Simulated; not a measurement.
# CH₅AlFGaO: one molecule under many settings

How do the results and run time of CH₅AlFGaO respond when the settings are drawn wide?

Program: an electronic-structure code, Gaussian basis. Level of theory: the settings change from run to run. These are calculated values, not measurements.

### Step 1. The geometry

An earlier PBE0-D4 in a triple-zeta def2 set relaxation fixed the geometry.

SMILES `[OH][Al]([GaH2])[CH2]F`, 10 atoms, charge 0, spin multiplicity 1.

Atoms are counted from 1 here; the program's logs count them from 0.

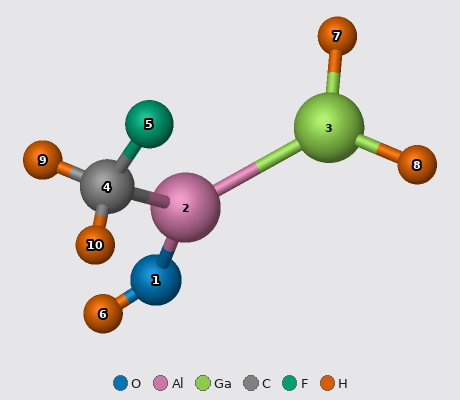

The structure; oxygen blue, aluminium pink, gallium green, carbon grey, fluorine teal, hydrogen orange; atoms are numbered from 1 in the order of the file.

### Step 2. BLYP/6-31G

Set apart from the defaults: a grid of angular degree 11, high accuracy.

in.yaml

```yaml
crystal:
  periodic: [false, false, false]
  atoms:
    - {symbol: O, position_ang: [-2.245485, -0.218061, 0.061079]}
    - {symbol: Al, position_ang: [-0.550000, -0.094299, 0.017132]}
    - {symbol: Ga, position_ang: [0.832820, -2.188626, 0.067556]}
    - {symbol: C, position_ang: [0.322223, 1.692503, -0.074569]}
    - {symbol: F, position_ang: [1.712365, 1.468570, -0.096774]}
    - {symbol: H, position_ang: [-2.863975, 0.510210, 0.046428]}
    - {symbol: H, position_ang: [1.273893, -2.943248, -1.246410]}
    - {symbol: H, position_ang: [1.339647, -2.836948, 1.414116]}
    - {symbol: H, position_ang: [0.069476, 2.269180, -0.972639]}
    - {symbol: H, position_ang: [0.109025, 2.340718, 0.784081]}
basis:
  gaussian: {orbitals: 6-31G, final_grid: {core_spheres: 5, valence_spheres: 4, degree: 11}}
hamiltonian: {xc: {name: BLYP}}
accuracy: high
output: {forces: true}
```

Run with:

```console
dft run in.yaml --threads 4 --pin off --events-out ev --progress --plain --max-ram 10444MiB
```

Log, cut to the lines that bear on the results:

```text
Functional definition: BLYP
  name "BLYP"
  cite "Becke, Phys. Rev. A 38, 3098 (1988) doi:10.1103/PhysRevA.38.3098"
  cite "Lee, Yang & Parr, Phys. Rev. B 37, 785 (1988) doi:10.1103/PhysRevB.37.785"
[...]
1703 factors; integrals over basis functions are off by at most 1.3e-8 eV
[...]
mean field -64846.40859334 eV, -2383.0615613308 hartree, gradient 9.2e-8 eV, S^2 0.000000; 0 other end points of the search recorded, 0 dependent functions left out
[...]
reference -64846.40865967 eV, -2383.0615637683 hartree; 36, 36 occupied and 43, 43 virtual orbitals, 1703 factors
Total energy: -64846.40865967 eV, -2383.0615637683 hartree
Atom 0 at    -2.245485    -0.218061     0.061079 Å, force    -0.626322    -0.622448     0.040423 eV/Å
Atom 1 at    -0.550000    -0.094299     0.017132 Å, force     1.531242    -0.538533    -0.014046 eV/Å
Atom 2 at     0.832820    -2.188626     0.067556 Å, force    -0.090084     0.084216    -0.001873 eV/Å
Atom 3 at     0.322223     1.692503    -0.074569 Å, force    -1.532090     0.485134     0.012660 eV/Å
Atom 4 at     1.712365     1.468570    -0.096774 Å, force     2.509948    -0.472420    -0.037230 eV/Å
Atom 5 at    -2.863975     0.510210     0.046428 Å, force    -1.233095     0.728774    -0.000318 eV/Å
Atom 6 at     1.273893    -2.943248    -1.246410 Å, force     0.034614    -0.033777    -0.109443 eV/Å
Atom 7 at     1.339647    -2.836948     1.414116 Å, force     0.038717    -0.025293     0.110315 eV/Å
Atom 8 at     0.069476     2.269180    -0.972639 Å, force    -0.324279     0.180513    -0.405844 eV/Å
Atom 9 at     0.109025     2.340718     0.784081 Å, force    -0.308650     0.213833     0.405354 eV/Å
Dipole moment:    -0.425417     0.439494    -0.007635 e Å
```

Wall time 1.8 s (4 threads of Arm Neoverse V2, shared host).

Largest force 2.554 eV/Å, dipole 2.94 D.

### Step 3. r2SCAN/pcseg-2

This run has multiplicity 3, restricted open-shell orbitals, coordinates scaled by 1.05, density fitting with def2-universal-jkfit, D3(BJ) dispersion, high accuracy.

in.yaml

```yaml
crystal:
  periodic: [false, false, false]
  atoms:
    - {symbol: O, position_ang: [-2.357759, -0.228964, 0.064133]}
    - {symbol: Al, position_ang: [-0.577500, -0.099014, 0.017989]}
    - {symbol: Ga, position_ang: [0.874461, -2.298057, 0.070934]}
    - {symbol: C, position_ang: [0.338334, 1.777128, -0.078298]}
    - {symbol: F, position_ang: [1.797983, 1.541999, -0.101613]}
    - {symbol: H, position_ang: [-3.007173, 0.535721, 0.048749]}
    - {symbol: H, position_ang: [1.337588, -3.090411, -1.308731]}
    - {symbol: H, position_ang: [1.406630, -2.978795, 1.484822]}
    - {symbol: H, position_ang: [0.072950, 2.382639, -1.021271]}
    - {symbol: H, position_ang: [0.114476, 2.457754, 0.823285]}
basis:
  gaussian: {orbitals: pcseg-2, fitting: {mean_field: def2-universal-jkfit}}
magnetization: {spin_polarized: false, initial_magnetization: 2}
hamiltonian: {xc: {name: r2SCAN}, dispersion: d3bj}
accuracy: high
output: {forces: true}
```

Launched as before.

Log, cut to the lines that bear on the results:

```text
Warning: the engine holds no damping parameters fitted to this dispersion correction and functional, so the run takes those fitted to r2scan beside the three-body term, which d3bj leaves out (hamiltonian.dispersion, under Limitations)
Functional definition: r2SCAN
  name "r2SCAN"
  cite "Furness, Kaplan, Ning, Perdew & Sun, J. Phys. Chem. Lett. 11, 8208 (2020) doi:10.1021/acs.jpclett.0c02405"
  cite "Furness, Kaplan, Ning, Perdew & Sun, J. Phys. Chem. Lett. 11, 9248 (2020) doi:10.1021/acs.jpclett.0c03077"
  parent r2scan
[...]
713 factors; integrals over basis functions are off by at most 1.3e0 eV
[...]
mean field -64854.62756599 eV, -2383.3636030047 hartree, gradient 8.8e-8 eV, S^2 2.000000; 6 other end points of the search recorded, 0 dependent functions left out
[...]
reference -64854.62757473 eV, -2383.3636033259 hartree; 37, 35 occupied and 200, 202 virtual orbitals, 713 factors
Total energy: -64854.67446579 eV, -2383.3653265405 hartree
Atom 0 at    -2.357759    -0.228964     0.064133 Å, force     0.889000     1.557289    -0.082954 eV/Å
Atom 1 at    -0.577500    -0.099014     0.017989 Å, force    -1.684744     0.349045     0.024053 eV/Å
Atom 2 at     0.874461    -2.298057     0.070934 Å, force     0.977100    -1.404513     0.032233 eV/Å
Atom 3 at     0.338334     1.777128    -0.078298 Å, force     1.142165     0.640242    -0.051984 eV/Å
Atom 4 at     1.797983     1.541999    -0.101613 Å, force    -2.183124     0.582973     0.025995 eV/Å
Atom 5 at    -3.007173     0.535721     0.048749 Å, force     1.406423    -1.425599     0.023772 eV/Å
Atom 6 at     1.337588    -3.090411    -1.308731 Å, force    -0.632376     0.973864     0.561048 eV/Å
Atom 7 at     1.406630    -2.978795     1.484822 Å, force    -0.658839     0.928839    -0.605527 eV/Å
Atom 8 at     0.072950     2.382639    -1.021271 Å, force     0.398295    -1.053458     1.207392 eV/Å
Atom 9 at     0.114476     2.457754     0.823285 Å, force     0.346100    -1.148683    -1.134027 eV/Å
Dipole moment:    -0.574054     0.858598    -0.020860 e Å
```

Wall time 48 s (4 threads of Arm Neoverse V2, shared host); peak memory 0.78 GiB.

Largest force 2.260 eV/Å, dipole 4.96 D.

### Step 4. PBE0-DH/def2-TZVPD

in.yaml

```yaml
crystal:
  periodic: [false, false, false]
  atoms:
    - {symbol: O, position_ang: [-2.245485, -0.218061, 0.061079]}
    - {symbol: Al, position_ang: [-0.550000, -0.094299, 0.017132]}
    - {symbol: Ga, position_ang: [0.832820, -2.188626, 0.067556]}
    - {symbol: C, position_ang: [0.322223, 1.692503, -0.074569]}
    - {symbol: F, position_ang: [1.712365, 1.468570, -0.096774]}
    - {symbol: H, position_ang: [-2.863975, 0.510210, 0.046428]}
    - {symbol: H, position_ang: [1.273893, -2.943248, -1.246410]}
    - {symbol: H, position_ang: [1.339647, -2.836948, 1.414116]}
    - {symbol: H, position_ang: [0.069476, 2.269180, -0.972639]}
    - {symbol: H, position_ang: [0.109025, 2.340718, 0.784081]}
basis:
  gaussian: {orbitals: def2-TZVPD}
hamiltonian: {xc: {name: PBE0-DH}}
output: {forces: true}
```

The command is unchanged.

Log, cut to the lines that bear on the results:

```text
Functional definition: PBE0-DH
  name "PBE0-DH"
  cite "Brémond & Adamo, J. Chem. Phys. 135, 024106 (2011) doi:10.1063/1.3604569"
  cite "Perdew, Burke & Ernzerhof, Phys. Rev. Lett. 77, 3865 (1996) doi:10.1103/PhysRevLett.77.3865"
[...]
1734 factors; integrals over basis functions are off by at most 1.1e-3 eV
[...]
mean field -64837.11845886 eV, -2382.7201551858 hartree, gradient 2.1e-6 eV, S^2 0.000000; 0 other end points of the search recorded, 0 dependent functions left out
17 core orbitals not correlated: weight in the atoms' cores, before any rotation towards them, 1.000 or more for the frozen orbitals, at most 0.000 for the correlated occupied ones
reference -64837.11849522 eV, -2382.7201565220 hartree; 19, 19 occupied and 223, 223 virtual orbitals, 1734 factors
second order -31.77909246 eV of doubles, -0.00000000 eV of singles
[...]
Total energy: -64841.09088178 eV, -2382.8661390354 hartree
Atom 0 at    -2.245485    -0.218061     0.061079 Å, force     0.004886     0.178281    -0.006940 eV/Å
Atom 1 at    -0.550000    -0.094299     0.017132 Å, force    -0.067585     0.004600     0.001108 eV/Å
Atom 2 at     0.832820    -2.188626     0.067556 Å, force     0.056150    -0.078259     0.001689 eV/Å
Atom 3 at     0.322223     1.692503    -0.074569 Å, force     0.051546     0.037669    -0.003105 eV/Å
Atom 4 at     1.712365     1.468570    -0.096774 Å, force    -0.196239     0.055702     0.002077 eV/Å
Atom 5 at    -2.863975     0.510210     0.046428 Å, force     0.108454    -0.145670     0.003326 eV/Å
Atom 6 at     1.273893    -2.943248    -1.246410 Å, force    -0.028305     0.041672     0.062137 eV/Å
Atom 7 at     1.339647    -2.836948     1.414116 Å, force    -0.031779     0.036788    -0.063689 eV/Å
Atom 8 at     0.069476     2.269180    -0.972639 Å, force     0.053967    -0.060854     0.108887 eV/Å
Atom 9 at     0.109025     2.340718     0.784081 Å, force     0.048905    -0.069929    -0.105492 eV/Å
Dipole moment:    -0.412322     0.349096    -0.004264 e Å
```

Run time: 25 s. Hardware: 4 threads of Arm Neoverse V2, shared host; peak memory 0.95 GiB.

Largest force 0.204 eV/Å, dipole 2.60 D.

### Step 5. wB97X-V/ANO-RCC-VTZP

in.yaml, as its differences from that of step 4:

```diff
@@ -14,4 +14,3 @@
 basis:
-  gaussian: {orbitals: def2-TZVPD}
-hamiltonian: {xc: {name: PBE0-DH}}
-output: {forces: true}
+  gaussian: {orbitals: ANO-RCC-VTZP}
+hamiltonian: {xc: {name: wB97X-V}}
```

The command is unchanged.

Log, cut to the lines that bear on the results:

```text
Functional definition: wB97X-V
  name "wB97X-V"
  cite "Mardirossian & Head-Gordon, Phys. Chem. Chem. Phys. 16, 9904 (2014) doi:10.1039/C3CP54374A"
  cite "Becke, J. Chem. Phys. 107, 8554 (1997) doi:10.1063/1.475007"
  cite "Vydrov & Van Voorhis, J. Chem. Phys. 133, 244103 (2010) doi:10.1063/1.3521275"
[...]
      + integral(e_c_pw_opposite_spin*poly(b97_u_opposite, cos0, cos1)) + vv10(b, c)
1802 factors; their error is unknown
424 factors; integrals over basis functions are off by at most 1.2e-5 eV
[...]
mean field -65387.98438259 eV, -2402.9641044925 hartree, gradient 1.5e-5 eV, S^2 0.000000; 0 other end points of the search recorded, 0 dependent functions left out
reference -65387.98437821 eV, -2402.9641043317 hartree; 36, 36 occupied and 201, 201 virtual orbitals, 1802 factors
Total energy: -65387.98437821 eV, -2402.9641043317 hartree
Relativity: scalar
```

Wall time 17 s (4 threads of Arm Neoverse V2, shared host); peak memory 0.91 GiB.

### Step 6. rPW86-PBE/def2-TZVPD

Options: a grid of angular degree 47, rVV10 dispersion.

in.yaml, as its differences from that of step 5:

```diff
@@ -14,3 +14,4 @@
 basis:
-  gaussian: {orbitals: ANO-RCC-VTZP}
-hamiltonian: {xc: {name: wB97X-V}}
+  gaussian: {orbitals: def2-TZVPD, final_grid: {core_spheres: 20, valence_spheres: 16, degree: 47}}
+hamiltonian: {xc: {name: rPW86-PBE}, dispersion: rvv10}
+output: {forces: true}
```

The command is unchanged.

Log, cut to the lines that bear on the results:

```text
Functional definition: rPW86-PBE+rVV10
  name "rPW86-PBE+rVV10"
  cite "Murray, Lee & Langreth, J. Chem. Theory Comput. 5, 2754 (2009) doi:10.1021/ct900365q"
  cite "Perdew, Burke & Ernzerhof, Phys. Rev. Lett. 77, 3865 (1996) doi:10.1103/PhysRevLett.77.3865"
  cite "Vydrov & Van Voorhis, J. Chem. Phys. 133, 244103 (2010) doi:10.1063/1.3521275"
  cite "Sabatini, Gorni & de Gironcoli, Phys. Rev. B 87, 041108(R) (2013) doi:10.1103/PhysRevB.87.041108"
  parent "pbe"
[...]
1450 factors; their error is unknown
[...]
mean field -64893.39867723 eV, -2384.7884150629 hartree, gradient 2.6e-5 eV, S^2 0.000000; 0 other end points of the search recorded, 0 dependent functions left out
[...]
reference -64893.39884483 eV, -2384.7884212220 hartree; 36, 36 occupied and 223, 223 virtual orbitals, 1450 factors
Total energy: -64893.39884483 eV, -2384.7884212220 hartree
Atom 0 at    -2.245485    -0.218061     0.061079 Å, force    -0.154777    -0.487090     0.023062 eV/Å
Atom 1 at    -0.550000    -0.094299     0.017132 Å, force     0.428516    -0.071653    -0.007085 eV/Å
Atom 2 at     0.832820    -2.188626     0.067556 Å, force    -0.075148     0.084341    -0.001526 eV/Å
Atom 3 at     0.322223     1.692503    -0.074569 Å, force    -0.785784     0.151002     0.011188 eV/Å
Atom 4 at     1.712365     1.468570    -0.096774 Å, force     1.005651    -0.163163    -0.016102 eV/Å
Atom 5 at    -2.863975     0.510210     0.046428 Å, force    -0.416330     0.434290    -0.007583 eV/Å
Atom 6 at     1.273893    -2.943248    -1.246410 Å, force     0.048060    -0.074970    -0.107734 eV/Å
Atom 7 at     1.339647    -2.836948     1.414116 Å, force     0.053119    -0.066111     0.110945 eV/Å
Atom 8 at     0.069476     2.269180    -0.972639 Å, force    -0.054454     0.091582    -0.131905 eV/Å
Atom 9 at     0.109025     2.340718     0.784081 Å, force    -0.048853     0.101772     0.126740 eV/Å
Dipole moment:    -0.385310     0.334768    -0.004343 e Å
```

Wall time 11 s (4 threads of Arm Neoverse V2, shared host); peak memory 0.45 GiB.

Largest force 1.019 eV/Å, dipole 2.45 D.

(Part 1 of 2 ends here.)
